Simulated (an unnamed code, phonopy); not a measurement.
# Quasi-harmonic thermodynamics of CaSe (Fm-3m), part 4 of 4

Wanted: α(T), C_P(T) and B(T) of CaSe in the quasi-harmonic approximation.

Measurements to reproduce:
- heat capacity C_P per formula unit 48.1 J/mol/K near room temperature (given in “High-Throughput Prediction of Finite-Temperature Properties using the Quasi-Harmonic Approximation”, 2016, arXiv:1603.06924)

unnamed code; DFT LDA, scalar-relativistic, plane waves, PAW (the session's first sound run).

So far, isothermal bulk modulus at 298 K (GPa): step 5 (phonons on strained cells, functional LDA, q-mesh 2×2×2) 53.8; step 6 (q-mesh 4×4×4) 53.8.

The database entry behind the starting cell differs from later determinations by our own check (0.1 to 0.3 % short, probably kX units), so it need not match the best structure at ambient conditions.

## 8. The quasi-harmonic study, q-mesh 4×4×4

Level of this step: DFT PBE, scalar-relativistic, plane waves, PAW (unnamed code).

The study relaxes the crystal at several strains, solves the phonons on some of them and minimises the free energy at each temperature (static energy, vibrations, the electrons in a metal, and PV under a set pressure); the q-mesh sets how far the force constants reach.

File input.yaml:

```yaml
crystal:
  lattice:
    - [0.0, 2.9790723416, 2.9790723416]
    - [2.9790723416, 0.0, 2.9790723416]
    - [2.9790723416, 2.9790723416, 0.0]
  atoms:
    - { symbol: Ca, position: [0.0, 0.0, 0.0] }
    - { symbol: Se, position: [0.5, 0.5, 0.5] }
kpoints:
  mp_grid: { grid: [8, 8, 8] }
hamiltonian:
  xc: pbe
scf:
  occupations: { method: fixed }
output:
  eigenvalues: true
phonons:
  method: dfpt
  qmesh: [4, 4, 4]
  temperatures: { t_max: 800.0, t_step: 50 }
  thermal_expansion: {}
```

On the command line:

```console
$ dft run input.yaml --threads 4 --pin off --max-ram 16384MiB --backend cpu --events-out ev --progress --plain --runs-dir out
```

Numbers of over 12 decimals in the logs are rounded to 6 here.

Output:

```text
[...]
Crystal: 2 atoms, lattice volume = 52.878 Å³
Basis set: ecut = 487.2 eV, 1243 PW (Γ), exchange–correlation on 64×64×64 points (8 copies of the dense FFT grid, shifted against one another)
Bands: 17, of which v1, the nominal top of the filled ones, is band 13 counted from 1 (12 counted from 0)
Symmetry: 48 space group operations
[...]
vibrations' free energy: its fit leaves 0.0002 meV an atom at the most
  the electrons' free energy at temperature is not in it: every band gap is over 0.83 eV
  free energies summed between the sampled wave vectors
[...]
band gaps on the cells' k-points are 2.014 to 2.244 eV
[key lines of the parts left out:]
SCF converged after 8 iterations
Free energy (F): -7290.003470 eV
Fermi energy:    6.829492 eV
P = ⅓ Tr σ = 0.0008 GPa (0.008 kbar)
```

Wall time 11 min (4 threads of Intel Xeon Platinum 8375C at 2.90GHz (Ice Lake), shared host); peak memory 1.6 GiB; 41 min of CPU time.

Changing the level of theory (LDA → PBE) takes the volume expansion at 298 K from 43.6 to 51.5 × 10⁻⁶/K and B_T from 53.8 to 44.4 GPa.

## 9. Comparing the runs

Times are for 4 threads of Intel Xeon Platinum 8375C at 2.90GHz (Ice Lake), shared host. The series side by side:

```csv
no.,functional,cutoff (eV),k-mesh,q-mesh,method,pressure (GPa),volume expansion coefficient at 298 K (1e-6/K),C_P at 298 K (J/mol-atom/K),isothermal bulk modulus at 298 K (GPa),time,memory (GiB)
1,lda,487.2,8×8×8,2×2×2,dfpt,0,43.57,24.17,53.84,89 s,0.78
2,lda,487.2,8×8×8,4×4×4,dfpt,0,43.60,24.18,53.80,8.1 min,1.5
3,pbe,487.2,8×8×8,4×4×4,dfpt,0,51.46,24.50,44.36,11 min,1.6
```

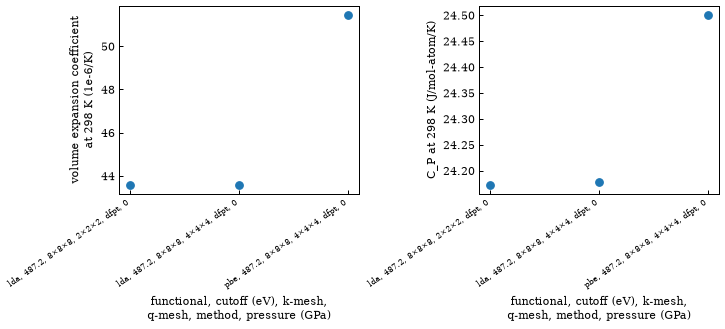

The series as plots.

The runs together, line volume. Expansion coefficient, volume against temperature; values in 1e-6/K:

```csv
temperature (K),"lda, 487.2, 8×8×8, 2×2×2, dfpt, 0","lda, 487.2, 8×8×8, 4×4×4, dfpt, 0","pbe, 487.2, 8×8×8, 4×4×4, dfpt, 0"
0,0,0,0
50,10.1,9.86,14.0
100,27.6,27.5,34.5
150,35.8,35.8,43.1
200,39.8,39.8,47.2
250,42.1,42.1,49.7
298,43.6,43.6,51.5
300,43.6,43.6,51.5
350,44.8,44.9,53.0
400,45.8,45.9,54.3
450,46.7,46.8,55.5
500,47.5,47.6,56.7
550,48.3,48.4,57.9
600,49.1,49.2,59.1
650,49.9,50.0,60.4
700,50.7,50.9,61.7
750,51.5,51.7,63.0
800,52.3,52.6,64.5
```

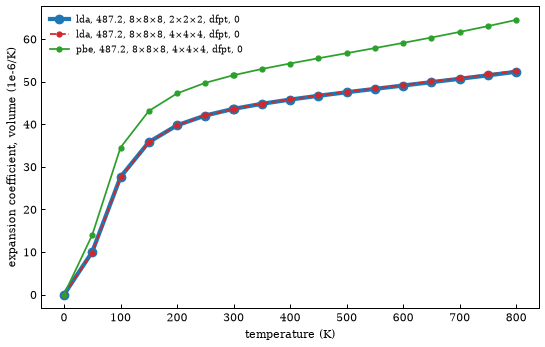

Expansion coefficient, volume, plotted against temperature.

The runs together, line C_P. The heat capacity, C_P by temperature; values in J/mol-atom/K:

```csv
temperature (K),"lda, 487.2, 8×8×8, 2×2×2, dfpt, 0","lda, 487.2, 8×8×8, 4×4×4, dfpt, 0","pbe, 487.2, 8×8×8, 4×4×4, dfpt, 0"
0,0,0,0
50,7.22,7.20,8.31
100,16.7,16.7,17.8
150,20.7,20.7,21.4
200,22.6,22.6,23.1
250,23.6,23.6,24.0
298,24.2,24.2,24.5
300,24.2,24.2,24.5
350,24.6,24.6,24.9
400,24.9,24.9,25.2
450,25.2,25.2,25.5
500,25.4,25.4,25.7
550,25.6,25.6,25.9
600,25.7,25.7,26.1
650,25.9,25.9,26.3
700,26.1,26.1,26.5
750,26.2,26.2,26.7
800,26.4,26.4,26.9
```

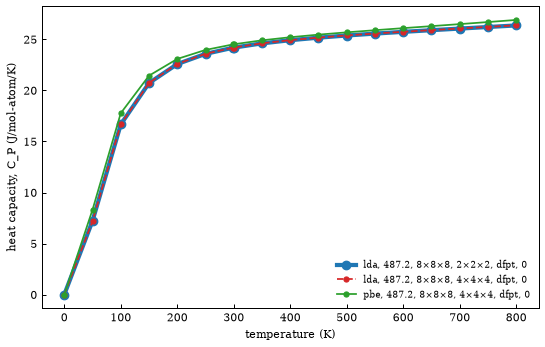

Heat capacity, C_P against temperature.

## 10. Free-energy fit

This step: DFT PBE, scalar-relativistic, plane waves, PAW (phonopy 4.10.0).

Numbers from this step:

```
volume expansion coefficient at 300 K : 51.48 1e-6/K
isothermal bulk modulus at 300 K      : 44.33 GPa
C_P at 300 K                          : 24.61 J/mol-atom/K
Grüneisen parameter at 300 K          : 1.542
```

Energy (each curve on its own zero) against volume; values in meV/atom:

```csv
volume (Å³/atom),static,F at 0 K,F at 300 K,F at 800 K
26.445,0,1.26,3.74,9.61
26.843,0.9,1.52,2.78,5.74
27.233,3.38,3.38,3.43,3.53
27.636,7.5,6.87,5.64,2.73
28.045,13.2,11.9,9.35,3.33
```

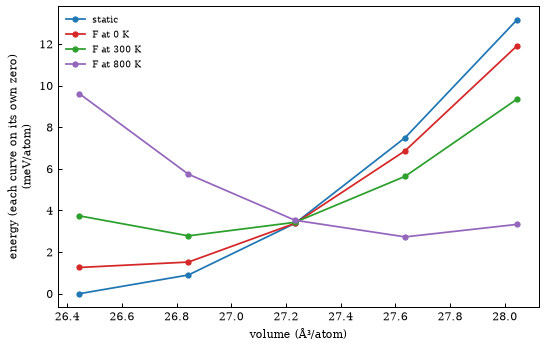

Energy (each curve on its own zero) against volume.

Phonopy-qha, vinet fit of F(V) at each temperature. Qha vinet, by row:

```csv
T (K),fitted volume (Å³/atom),alpha_V (1e-6/K),B_T (GPa),C_P (J/mol-atom/K),Grueneisen
100,26.62,32.57,46.6,17.51,1.376
150,26.68,42.43,46.06,21.55,1.479
200,26.74,47,45.5,23.22,1.513
250,26.8,49.64,44.92,24.08,1.53
300,26.87,51.48,44.33,24.61,1.542
350,26.94,52.96,43.72,24.98,1.552
400,27.01,54.27,43.11,25.27,1.561
450,27.09,55.5,42.48,25.51,1.569
500,27.16,56.7,41.84,25.73,1.578
550,27.24,57.9,41.19,25.93,1.587
600,27.32,59.12,40.52,26.13,1.596
650,27.4,60.38,39.85,26.32,1.605
700,27.49,61.69,39.16,26.52,1.615
750,27.57,63.06,38.46,26.71,1.624
```

The volume expansion coefficient by temperature; values in 1e-6/K:

```csv
temperature (K),"phonopy-qha, Vinet",unnamed code's own study
100,32.6,34.5
150,42.4,43.1
200,47,47.2
250,49.6,49.7
300,51.5,51.5
350,53.0,53.0
400,54.3,54.3
450,55.5,55.5
500,56.7,56.7
550,57.9,57.9
600,59.1,59.1
650,60.4,60.4
700,61.7,61.7
750,63.1,63.0
```

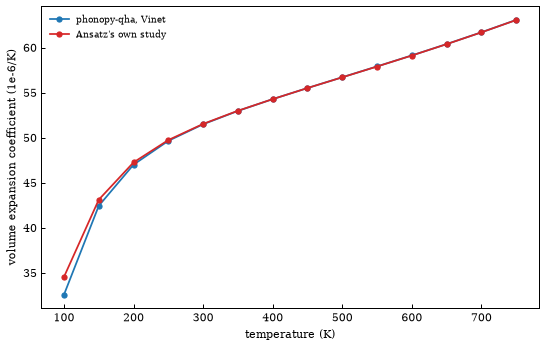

Volume expansion coefficient against temperature.

The fit gives a volume expansion of 51.5 × 10⁻⁶/K at 300 K, against 51.5 at 298 K from the study itself, whose static fit uses more cells.

## 11. Outcome

- settings of these figures: PBE, 487.2 eV, k 8×8×8, q 4×4×4
- volume expansion coefficient at 298 K: 51.46 1e-6/K
- C_P at 298 K: 24.50 J/mol-atom/K
- entropy at 298 K: 36.65 J/mol-atom/K
- isothermal bulk modulus at 298 K: 44.36 GPa
- Grüneisen parameter at 298 K: 1.543
- volume at 298 K: 26.87 Å³/atom
- principal linear expansion coefficients at 298 K: 17.15, 17.15, 17.15 1e-6/K

What this shows: Near room temperature CaSe expands by 51.5 × 10⁻⁶/K in volume by PBE, with C_P = 24.5 J/(mol K) per mole of atoms and B_T = 44.4 GPa. C_P at room temperature is 98 % of the classical 3R an atom; C_V is 96 %, and the rest is expansion work. A measured heat capacity per formula unit near room temperature is 48.1 J/mol/K (arXiv:1603.06924); the calculated 49.0 J/mol/K differs by +2 %. The levels of theory differ by up to 7.9 × 10⁻⁶/K in the volume expansion at 298 K.

[Logs are printed without paths, hosts, clocks, repeated set-up lines and the standing remarks that a program may print on its own settings, such as how far it seeks lower states.]

[Hosts, paths, dates, database ids (printed as entryN), source tags and the programs' standing remarks are cut or masked in the printed files.]

[A step with changed settings may run another functional than the one named; its input shows which.]
